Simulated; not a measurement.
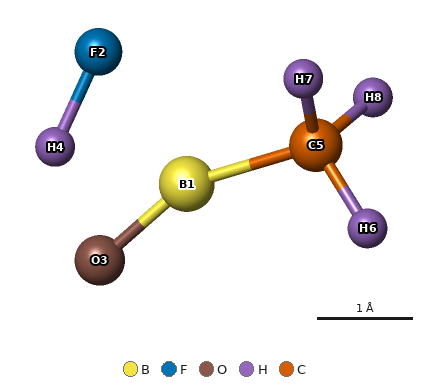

The structure as given in the input (ball-and-stick view, seen at a tilt; atoms are numbered from 1 in the order of the input).

Run report: CH$_{4}$BFO, single-point calculation

The run: single-point calculation of CH$_{4}$BFO. Method and program: RKS PBE0-D4/def2-TZVPP.

The geometry is a transition state. The reaction was set up to form F2–H4 and to break B1–F2 and O3–H4 (atoms counted from 1 in the order of the input); sticks are drawn by distance alone. The geometry comes from this level: PBE0-D4/def2-TZVP.

Log
```
Functional definition: PBE0
  name "PBE0"
  cite "Adamo & Barone, J. Chem. Phys. 110, 6158 (1999) doi:10.1063/1.478522"
  cite "Perdew, Burke & Ernzerhof, Phys. Rev. Lett. 77, 3865 (1996) doi:10.1103/PhysRevLett.77.3865"
  parent pbe
  parameter a = 0.25
  parameter kappa = 0.804
  parameter beta = 0.06672455060314922
  exchange = (1 - a)*pbe_x(kappa = kappa, mu = beta*pi^2/3) + a*exact_x
  correlation = pbe_c(beta = beta)
892 factors; their error is unknown
mean field evaluation 1: about -6531.4109 eV, gradient 6.7e1 eV
mean field evaluation 2: about -6523.0626 eV, gradient 9.4e1 eV
mean field evaluation 4: about -6539.2886 eV, gradient 3.6e0 eV
mean field evaluation 8: about -6539.3238 eV, gradient 4.0e-1 eV
mean field -6539.32394497 eV, -240.3157224648 hartree, gradient 2.8e-5 eV, S^2 0.000000; 0 other end points of the search recorded, 0 dependent functions left out
reference -6539.32397133 eV, -240.3157234333 hartree; 16, 16 occupied and 164, 164 virtual orbitals, 892 factors
Total energy: -6539.40546268 eV, -240.3187181853 hartree
```

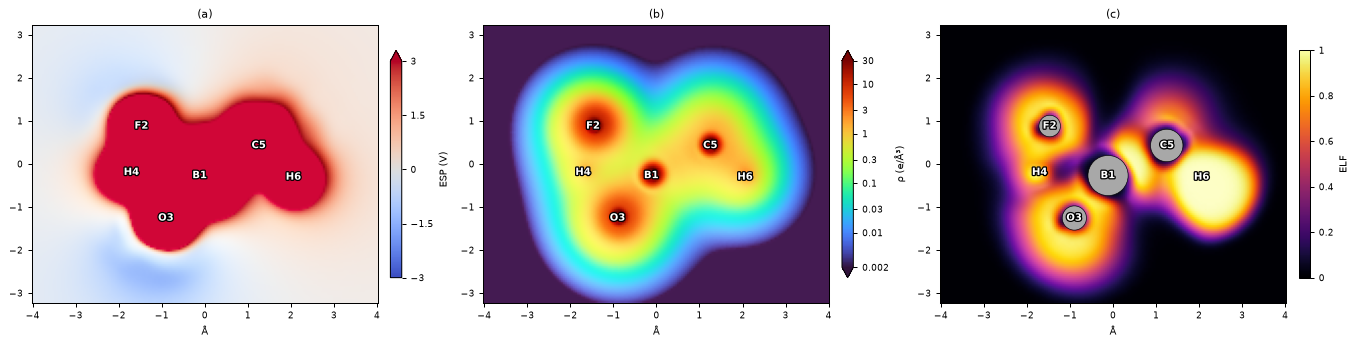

(a) electrostatic potential; (b) total electron density; (c) ELF on the plane of atoms O3, B1 and C5. Grey discs, where drawn, cover atomic cores. The section cuts through B, F, O, H and C sites.

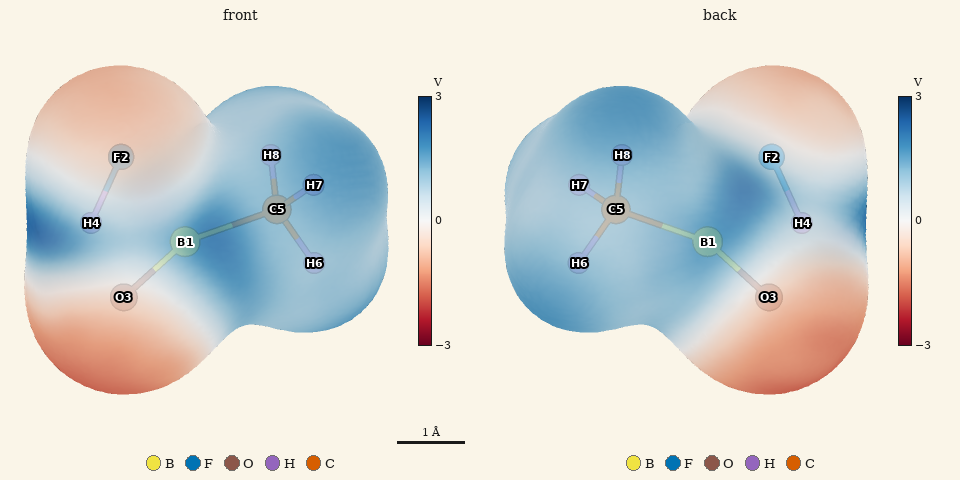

The molecular electrostatic potential painted on the density surface at 0.004 e/bohr³, seen at a tilt and from behind; red is negative and blue positive.

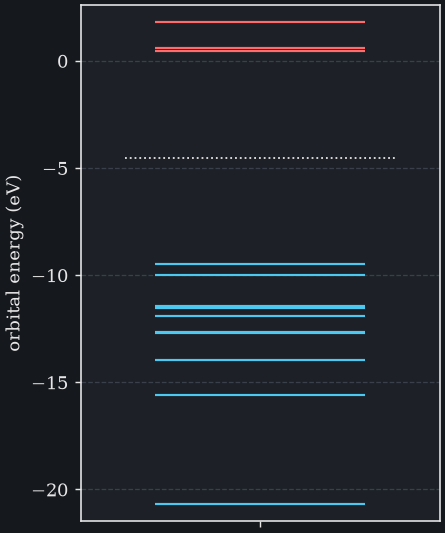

Orbital energies near the frontier; the dotted line parts filled from empty levels, and levels within 0.02 eV of each other stand side by side. Highest filled −9.49 eV, lowest empty 0.47 eV, 9.96 eV apart.

The run was set up as follows.

The input
```yaml
crystal:
  periodic: [false, false, false]
  atoms:
    - {symbol: B, position_ang: [-0.421771, 0.042149, -0.368619]}
    - {symbol: F, position_ang: [0.601816, -0.866457, -1.503494]}
    - {symbol: O, position_ang: [-1.355039, 0.124300, -1.211344]}
    - {symbol: H, position_ang: [-0.398270, -0.556443, -1.847721]}
    - {symbol: C, position_ang: [0.261306, 0.273767, 0.982797]}
    - {symbol: H, position_ang: [-0.394280, 0.831034, 1.653368]}
    - {symbol: H, position_ang: [1.189751, 0.832870, 0.847656]}
    - {symbol: H, position_ang: [0.516487, -0.681120, 1.447457]}
basis:
  gaussian: {orbitals: def2-TZVPP}
hamiltonian: {xc: pbe0, dispersion: d4}
output: {orbitals: {seedname: orbitals}}
```

Launched with:
```bash
dft run in.yaml --threads 2 --pin off --events-out ev --progress --plain --max-ram 4352MiB
```

Results in brief

```tsv
quantity	value
outcome	converged
total energy	−6539.4055 eV
mean-field energy	−6539.3240 eV
dispersion energy	−0.0815 eV
SCF solution under orbital rotations	stable
HOMO	−9.49 eV
LUMO	0.47 eV
hardware	2 threads of Arm Neoverse V1, 23 GiB of memory available, shared host
wall time	2.1 s (CPU time 3.9 s)
peak memory	0.31 GiB
```
